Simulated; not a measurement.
**B2H3Br: one molecule under many settings**

How do the results and run time of B2H3Br respond when the settings are drawn wide?

Method: the settings change from run to run; program: unnamed code, Gaussian basis.

**1. The relaxed structure**

The structure was relaxed beforehand with PBE0-D4 in a triple-zeta def2 set.

SMILES `BBBr`, 6 atoms, charge 0, spin multiplicity 1.

Atoms are counted from 1 here; the program's logs count them from 0.

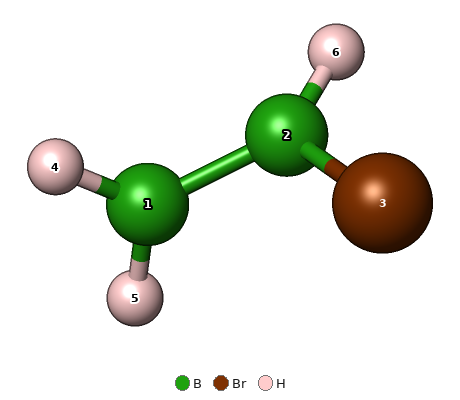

The structure; boron green, bromine brown, hydrogen pink; atoms are numbered from 1 in the order of the file.

**2. r2SCANh/def2-mTZVPP**

Options: the search for lower states set to light.

in.yaml

```yaml
crystal:
  periodic: [false, false, false]
  atoms:
    - {symbol: B, position_ang: [-0.230910, 0.013016, -0.856388]}
    - {symbol: B, position_ang: [0.450480, -0.170063, 0.629577]}
    - {symbol: Br, position_ang: [-0.626529, 0.577187, 2.031034]}
    - {symbol: H, position_ang: [-0.033704, 0.991671, -1.518718]}
    - {symbol: H, position_ang: [-0.991889, -0.799072, -1.299978]}
    - {symbol: H, position_ang: [1.474651, -0.676738, 0.968272]}
basis:
  gaussian: {orbitals: def2-mTZVPP}
hamiltonian: {xc: {name: r2SCANh}}
scf: {lower_state_search: light}
output: {forces: true}
```

On the command line:

```
> dft run in.yaml --threads 2 --pin off --events-out ev --progress --plain --max-ram 4352MiB
```

Standard output:

```text
Functional definition: r2SCANh
  name "r2SCANh"
  cite "Bursch, Neugebauer, Ehlert & Grimme, J. Chem. Phys. 156, 134105 (2022) doi:10.1063/5.0086040"
  cite "Furness, Kaplan, Ning, Perdew & Sun, J. Phys. Chem. Lett. 11, 8208 (2020) doi:10.1021/acs.jpclett.0c02405"
  cite "Furness, Kaplan, Ning, Perdew & Sun, J. Phys. Chem. Lett. 11, 9248 (2020) doi:10.1021/acs.jpclett.0c03077"
  parent r2scan
  parameter a = 0.1
  parameter k0 = 0.174
  parameter k1 = 0.065
  parameter a1 = 4.9479
  exchange = (1 - a)*r2scan_x(k0 = k0, k1 = k1, a1 = a1) + a*exact_x
  correlation = r2scan_c
816 factors; integrals over basis functions are off by at most 9.0e-4 eV
mean field evaluation 1: about -71443.5609 eV, gradient 2.7e1 eV
mean field evaluation 2: about -71442.6311 eV, gradient 3.2e1 eV
mean field evaluation 4: about -71445.9917 eV, gradient 1.3e0 eV
mean field evaluation 8: about -71446.0252 eV, gradient 2.6e-2 eV
mean field -71446.02522775 eV, -2625.5929992644 hartree, gradient 4.3e-5 eV, S^2 0.000000; 0 other end points of the search recorded, 0 dependent functions left out
the calculation of the forces begins
reference -71446.02523966 eV, -2625.5929997022 hartree; 24, 24 occupied and 65, 65 virtual orbitals, 816 factors
Total energy: -71446.02523966 eV, -2625.5929997022 hartree
Atom 0 at    -0.230910     0.013016    -0.856388 Å, force     0.011495    -0.005894     0.000949 eV/Å
Atom 1 at     0.450480    -0.170063     0.629577 Å, force     0.099704    -0.069706    -0.129447 eV/Å
Atom 2 at    -0.626529     0.577187     2.031034 Å, force    -0.070146     0.049272     0.095039 eV/Å
Atom 3 at    -0.033704     0.991671    -1.518718 Å, force    -0.017089    -0.049528     0.031442 eV/Å
Atom 4 at    -0.991889    -0.799072    -1.299978 Å, force     0.034474     0.046568     0.019794 eV/Å
Atom 5 at     1.474651    -0.676738     0.968272 Å, force    -0.058438     0.029289    -0.017778 eV/Å
Dipole moment:     0.095763    -0.067515    -0.133453 e Å
```

It took 2.5 s on 2 threads of Arm Neoverse V1, shared host.

Largest force 0.178 eV/Å, dipole 0.85 D.

**3. wB97/x2c-TZVPPall**

Options: multiplicity 3, the search for lower states set to full.

Changes to in.yaml since step 2:

```diff
@@ -10,5 +10,5 @@
 basis:
-  gaussian: {orbitals: def2-mTZVPP}
-hamiltonian: {xc: {name: r2SCANh}}
-scf: {lower_state_search: light}
-output: {forces: true}
+  gaussian: {orbitals: x2c-TZVPPall}
+magnetization: {spin_polarized: true, initial_magnetization: 2}
+hamiltonian: {xc: {name: wB97}}
+scf: {lower_state_search: full}
```

Launched as before.

Standard output:

```text
Functional definition: wB97
  name "wB97"
  cite "Chai & Head-Gordon, J. Chem. Phys. 128, 084106 (2008) doi:10.1063/1.2834918"
  cite "Becke, J. Chem. Phys. 107, 8554 (1997) doi:10.1063/1.475007"
  parameter omega = 0.4/bohr
  parameter cx1 = 1.13116
  parameter cx2 = -2.74915
  parameter cx3 = 12.0900
  parameter cx4 = -5.71642
  parameter css1 = -2.55352
  parameter css2 = 11.8926
  parameter css3 = -26.9452
  parameter css4 = 17.0927
  parameter cos1 = 3.99051
  parameter cos2 = -17.0066
  parameter cos3 = 1.07292
  parameter cos4 = 8.88211
  # The coefficients of nought are those of the uniform gas.
  exchange = spin_sum(e_x_unif_sr(omega)*poly(b97_u_x, 1, cx1, cx2, cx3, cx4)) + exact_x_lr(omega)
  correlation = spin_sum(e_c_pw_same_spin*poly(b97_u_same, 1, css1, css2, css3, css4))
      + integral(e_c_pw_opposite_spin*poly(b97_u_opposite, 1, cos1, cos2, cos3, cos4))
895 factors; their error is unknown
292 factors; integrals over basis functions are off by at most 2.9e-5 eV
mean field evaluation 1: about -72320.5289 eV, gradient 1.8e1 eV
mean field evaluation 2: about -72321.7798 eV, gradient 1.6e1 eV
mean field evaluation 4: about -72322.9111 eV, gradient 1.3e0 eV
mean field evaluation 8: about -72322.9985 eV, gradient 2.7e-1 eV
mean field evaluation 16: about -72322.9892 eV, gradient 3.1e-3 eV
mean field evaluation 32: about -72322.9892 eV, gradient 5.1e-5 eV
mean field evaluation 64: about -72323.0047 eV, gradient 1.0e-1 eV
mean field evaluation 96: about -72323.0036 eV, gradient 1.5e-1 eV
mean field evaluation 128: about -72322.9892 eV, gradient 2.7e-2 eV
mean field evaluation 160: about -72322.9892 eV, gradient 1.5e-3 eV
mean field -72322.98919880 eV, -2657.8208307730 hartree, gradient 1.1e-5 eV, S^2 2.009565; 8 other end points of the search recorded, 0 dependent functions left out
reference -72322.98919192 eV, -2657.8208305203 hartree; 25, 23 occupied and 127, 129 virtual orbitals, 895 factors
Total energy: -72322.98919192 eV, -2657.8208305203 hartree
Relativity: scalar
```

Wall time 50 s (2 threads of Arm Neoverse V1, shared host); peak memory 0.5 GiB.

⟨S²⟩ 2.010.

**4. B3LYP/def2-TZVPD**

Set apart from the defaults: D3(BJ) with three-body dispersion.

Changes to in.yaml since step 3:

```diff
@@ -10,5 +10,4 @@
 basis:
-  gaussian: {orbitals: x2c-TZVPPall}
-magnetization: {spin_polarized: true, initial_magnetization: 2}
-hamiltonian: {xc: {name: wB97}}
-scf: {lower_state_search: full}
+  gaussian: {orbitals: def2-TZVPD}
+hamiltonian: {xc: {name: B3LYP}, dispersion: d3bjatm}
+output: {forces: true}
```

Launched as before.

Standard output:

```text
Functional definition: B3LYP
  name "B3LYP"
  cite "Stephens, Devlin, Chabalowski & Frisch, J. Phys. Chem. 98, 11623 (1994) doi:10.1021/j100096a001"
  cite "Becke, Phys. Rev. A 38, 3098 (1988) doi:10.1103/PhysRevA.38.3098"
  cite "Lee, Yang & Parr, Phys. Rev. B 37, 785 (1988) doi:10.1103/PhysRevB.37.785"
  cite "Vosko, Wilk & Nusair, Can. J. Phys. 58, 1200 (1980) doi:10.1139/p80-159"
  parameter a0 = 0.2
  parameter ax = 0.72
  parameter ac = 0.81
  exchange = (1 - a0 - ax)*slater_x + ax*b88_x + a0*exact_x
  correlation = (1 - ac)*vwn_rpa_c + ac*lyp_c
939 factors; their error is unknown
mean field evaluation 1: about -71445.5371 eV, gradient 3.1e1 eV
mean field evaluation 2: about -71444.5329 eV, gradient 3.6e1 eV
mean field evaluation 4: about -71448.5920 eV, gradient 1.6e0 eV
mean field evaluation 8: about -71448.5983 eV, gradient 7.1e-2 eV
mean field evaluation 16: about -71448.8399 eV, gradient 6.9e-5 eV
mean field -71448.83986375 eV, -2625.6964352296 hartree, gradient 2.1e-5 eV, S^2 0.000000; 0 other end points of the search recorded, 0 dependent functions left out
the calculation of the forces begins
reference -71448.84013715 eV, -2625.6964452771 hartree; 24, 24 occupied and 134, 134 virtual orbitals, 939 factors
Total energy: -71449.02436673 eV, -2625.7032155894 hartree
Atom 0 at    -0.230910     0.013016    -0.856388 Å, force    -0.004422    -0.006262    -0.071786 eV/Å
Atom 1 at     0.450480    -0.170063     0.629577 Å, force     0.197263    -0.127413    -0.174647 eV/Å
Atom 2 at    -0.626529     0.577187     2.031034 Å, force    -0.132900     0.095387     0.197800 eV/Å
Atom 3 at    -0.033704     0.991671    -1.518718 Å, force    -0.019220    -0.080120     0.055523 eV/Å
Atom 4 at    -0.991889    -0.799072    -1.299978 Å, force     0.060854     0.069270     0.037363 eV/Å
Atom 5 at     1.474651    -0.676738     0.968272 Å, force    -0.101574     0.049138    -0.044253 eV/Å
Dipole moment:     0.098753    -0.066436    -0.111512 e Å
```

Wall time 3.4 s (2 threads of Arm Neoverse V1, shared host); peak memory 0.3 GiB.

Largest force 0.293 eV/Å, dipole 0.78 D.

**5. SVWN5/aug-pcseg-2**

This run has relativity set to scalar.

Changes to in.yaml since step 4:

```diff
@@ -10,4 +10,4 @@
 basis:
-  gaussian: {orbitals: def2-TZVPD}
-hamiltonian: {xc: {name: B3LYP}, dispersion: d3bjatm}
+  gaussian: {orbitals: aug-pcseg-2}
+hamiltonian: {xc: {name: SVWN5}, pseudopotentials: {relativity: scalar}}
 output: {forces: true}
```

Same command.

Standard output:

```text
Functional definition: SVWN5
  name "SVWN5"
  cite "Dirac, Proc. Camb. Phil. Soc. 26, 376 (1930) doi:10.1017/S0305004100016108"
  cite "Slater, Phys. Rev. 81, 385 (1951) doi:10.1103/PhysRev.81.385"
  cite "Vosko, Wilk & Nusair, Can. J. Phys. 58, 1200 (1980) doi:10.1139/p80-159"
  exchange = slater_x
  correlation = vwn5_c
1003 factors; their error is unknown
mean field evaluation 1: about -71999.8009 eV, gradient 6.4e1 eV
mean field evaluation 2: about -71937.1544 eV, gradient 1.2e2 eV
mean field evaluation 4: about -72011.8113 eV, gradient 1.2e1 eV
mean field evaluation 8: about -72012.1718 eV, gradient 1.9e-1 eV
mean field evaluation 16: about -72012.1080 eV, gradient 2.1e-4 eV
mean field -72012.10795896 eV, -2646.3961559318 hartree, gradient 6.0e-5 eV, S^2 0.000000; 0 other end points of the search recorded, 0 dependent functions left out
the calculation of the forces begins
reference -72012.10801614 eV, -2646.3961580333 hartree; 24, 24 occupied and 196, 196 virtual orbitals, 1003 factors
Total energy: -72012.10801614 eV, -2646.3961580333 hartree
Relativity: scalar
Atom 0 at    -0.230910     0.013016    -0.856388 Å, force     0.247439    -0.047072     0.697591 eV/Å
Atom 1 at     0.450480    -0.170063     0.629577 Å, force    -0.479553     0.224798    -0.256084 eV/Å
Atom 2 at    -0.626529     0.577187     2.031034 Å, force     0.165221    -0.125766    -0.307212 eV/Å
Atom 3 at    -0.033704     0.991671    -1.518718 Å, force     0.022814     0.164936    -0.128009 eV/Å
Atom 4 at    -0.991889    -0.799072    -1.299978 Å, force    -0.135586    -0.131354    -0.091726 eV/Å
Atom 5 at     1.474651    -0.676738     0.968272 Å, force     0.179666    -0.085541     0.085440 eV/Å
Dipole moment:     0.069719    -0.047300    -0.081961 e Å
```

Wall time 2.7 s (2 threads of Arm Neoverse V1, shared host); peak memory 0.25 GiB.

Largest force 0.742 eV/Å, dipole 0.56 D.

**6. LC-wPBE/def2-mTZVPP**

This run has charge -1, multiplicity 2, restricted open-shell orbitals, high accuracy, the search for lower states set to full.

Changes to in.yaml since step 5:

```diff
@@ -10,4 +10,8 @@
 basis:
-  gaussian: {orbitals: aug-pcseg-2}
-hamiltonian: {xc: {name: SVWN5}, pseudopotentials: {relativity: scalar}}
+  gaussian: {orbitals: def2-mTZVPP}
+total_charge: -1
+magnetization: {spin_polarized: false, initial_magnetization: 1}
+hamiltonian: {xc: {name: LC-wPBE}}
+accuracy: high
+scf: {lower_state_search: full}
 output: {forces: true}
```

Launched as before.

Standard output:

```text
Functional definition: LC-wPBE
  name "LC-wPBE"
  cite "Vydrov & Scuseria, J. Chem. Phys. 125, 234109 (2006) doi:10.1063/1.2409292"
  cite "Heyd & Scuseria, J. Chem. Phys. 120, 7274 (2004) doi:10.1063/1.1668634"
  cite "Ernzerhof & Perdew, J. Chem. Phys. 109, 3313 (1998) doi:10.1063/1.476928"
  cite "Perdew, Burke & Ernzerhof, Phys. Rev. Lett. 77, 3865 (1996) doi:10.1103/PhysRevLett.77.3865"
  parent pbe
  parameter omega = 0.4/bohr
  exchange = pbe_x_sr(omega) + exact_x_lr(omega)
  correlation = pbe_c
1769 factors; integrals over basis functions are off by at most 4.7e-9 eV
476 factors; integrals over basis functions are off by at most 2.0e-9 eV
mean field evaluation 1: about -71435.0037 eV, gradient 2.6e1 eV
mean field evaluation 2: about -71435.0125 eV, gradient 2.6e1 eV
mean field evaluation 4: about -71436.7655 eV, gradient 2.1e0 eV
mean field evaluation 8: about -71436.7871 eV, gradient 6.0e-2 eV
mean field evaluation 16: about -71436.7872 eV, gradient 3.2e-5 eV
mean field evaluation 32: about -71348.4402 eV, gradient 1.8e2 eV
mean field evaluation 64: about -71348.4402 eV, gradient 1.8e2 eV
mean field evaluation 96: about -71336.1682 eV, gradient 1.7e2 eV
mean field evaluation 128: about -71436.7872 eV, gradient 3.3e-8 eV
mean field evaluation 160: about -71436.7872 eV, gradient 8.1e-8 eV
mean field evaluation 192: about -71436.7872 eV, gradient 1.9e-7 eV
mean field evaluation 224: about -71436.7872 eV, gradient 6.1e-8 eV
mean field evaluation 256: about -71436.7872 eV, gradient 1.3e-7 eV
mean field evaluation 288: about -71436.7872 eV, gradient 3.6e-7 eV
mean field evaluation 320: about -71436.7872 eV, gradient 9.5e-8 eV
mean field -71436.78715175 eV, -2625.2535062334 hartree, gradient 1.7e-8 eV, S^2 0.750000; 10 other end points of the search recorded, 0 dependent functions left out
the calculation of the forces begins
reference -71436.78715175 eV, -2625.2535062334 hartree; 25, 24 occupied and 64, 65 virtual orbitals, 1769 factors
Total energy: -71436.78715175 eV, -2625.2535062334 hartree
Atom 0 at    -0.230910     0.013016    -0.856388 Å, force     0.556956    -0.319218    -0.175575 eV/Å
Atom 1 at     0.450480    -0.170063     0.629577 Å, force    -0.248359    -0.071831    -1.672237 eV/Å
Atom 2 at    -0.626529     0.577187     2.031034 Å, force    -0.288200     0.342103     1.541305 eV/Å
Atom 3 at    -0.033704     0.991671    -1.518718 Å, force     0.054560     0.316501    -0.145181 eV/Å
Atom 4 at    -0.991889    -0.799072    -1.299978 Å, force    -0.244795    -0.241684    -0.076466 eV/Å
Atom 5 at     1.474651    -0.676738     0.968272 Å, force     0.169839    -0.025872     0.528154 eV/Å
Dipole moment:    -0.121690     0.260913     1.603585 e Å
```

Run time: 40 s. Hardware: 2 threads of Arm Neoverse V1, shared host; peak memory 0.34 GiB.

Largest force 1.692 eV/Å.

(Continued in part 2 of 2.)
